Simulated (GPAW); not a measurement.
Consider TaS2 (R-3m).

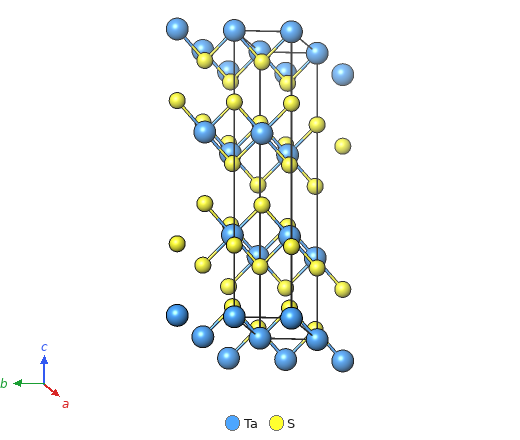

The structure (tantalum blue, sulfur yellow). Bonds to atoms that aren't drawn are left out. 2×2×1 conventional cells are drawn. Some periodic images of atoms are drawn too.

```xyz
3
Lattice="1.6600 0.9584 6.0967 -1.6600 0.9584 6.0967 0.0000 -1.9168 6.0967" Properties=species:S:1:pos:R:3 pbc="T T T"
Ta    0.0000    0.0000    0.0000
S     0.0000    0.0000   13.7175
S     0.0000    0.0000    4.5725
```

Absorber: atom 2, with 3 Ta at 2.45 Å (pyramidal, site symmetry 3m). Method: GPAW, LDA, excited-electron core hole (neutral cell), 9-atom cell with 5.8 Å between holes, 4×4×4 k points, dipole transitions, Gaussian full width 0.9 eV up to 4 eV, rising linearly to 3.5 eV at 25 eV, without spin-orbit coupling.

The database entry behind the starting cell has ideal inner coordinates that were not refined, so it need not match the best structure at ambient conditions.

Predict the near-edge structure at the S K edge.

Main maxima up to 24 eV above the zero (height): 1.3 eV (1.07), 3.6 eV (1.81), 6.3 eV (1.17), 10.4 eV (1.36), 16.7 eV (0.92) and 21.8 eV (0.94). A K edge sees empty p states; the first features are S p mixed into the empty d states of the Ta neighbours, and the broad ones above probably into the cations' higher empty bands. The total-energy difference is 2473.55 eV. One term is added: -16.82 eV, since the hole is spin-paired here and a spin-polarised one costs that much less in the free atom (computed apart). The photon energy is then 2456.73 eV. The functional leaves an error in such absolute values: in the free atom LDA prices this hole 9.1 eV below PBE (computed apart), and PBE is itself good to a few eV.

The S K spectrum (energy from the lowest empty level; intensity scaled to a mean of 1 over the first 20 eV; polarised curves are means over the symmetry-equivalent atoms):

```csv
E (eV),isotropic,ε ⊥ c,ε ∥ c
-2.0,0.00,0.00,0.00
-0.5,0.07,0.07,0.07
1.0,1.04,1.08,0.94
2.5,0.68,0.73,0.57
4.0,1.48,1.68,1.10
5.5,0.88,0.55,1.52
7.0,0.93,0.89,1.02
8.5,1.32,1.23,1.52
10.0,1.35,1.45,1.15
11.5,1.16,1.26,0.97
13.0,0.78,0.81,0.71
14.5,0.70,0.72,0.67
16.0,0.87,0.86,0.89
17.5,0.89,0.93,0.80
19.0,0.87,0.87,0.87
20.5,0.92,0.88,0.98
22.0,0.94,0.95,0.93
23.5,0.83,0.90,0.71
25.0,0.69,0.75,0.58
26.5,0.69,0.72,0.63
28.0,0.76,0.77,0.76
29.5,0.86,0.83,0.92
31.0,0.96,0.87,1.13
```

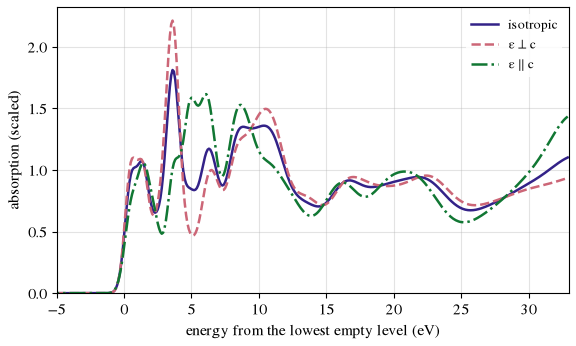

The S K edge.

The primitive cell holds an odd number of electrons, so a spin-paired run has to come out metallic; that is right for a metal, but some such compounds are magnetic or distorted insulators. The holes are only 5.8 Å apart, so the shape is probably not converged with cell size; no larger cell was run here. The mesh is coarse (0.33 Å⁻¹ between points), so small maxima may be mesh ripples. The structure is a published determination, not relaxed.

Run times and hardware (GPAW, LDA, TaS2, cutoff 430 eV), all on 2 MPI ranks of Arm Neoverse V2, shared host:

| run | atoms | k-mesh | spectrum's k-mesh | empty bands | core hole | wall time |
| --- | --- | --- | --- | --- | --- | --- |
| SCF | 3 | 9×9×9 | – | – | – | 74 s |
| core-level spectrum | 9 | 4×4×3 | 4×4×4 | 122 | XCH | 4.4 min |

[Banner, clock and machine lines of the logs are left out without a mark of their own.]

[Logs are printed without paths, hosts, clocks, repeated set-up lines and the standing remarks that a program may print on its own settings, such as how far it seeks lower states.]

[Hosts, paths, dates, database ids (printed as entryN), source tags and the programs' standing remarks are cut or masked in the printed files.]

[Lists of maxima count a maximum above −3 eV only where it reaches 4 % of the highest in the window and stands out from its surroundings by 2 % of it (1.5 % where it reaches 55 %); shoulders and weaker maxima are passed over, and of the rest the first, up to two pre-edge ones and the few strongest are named.]
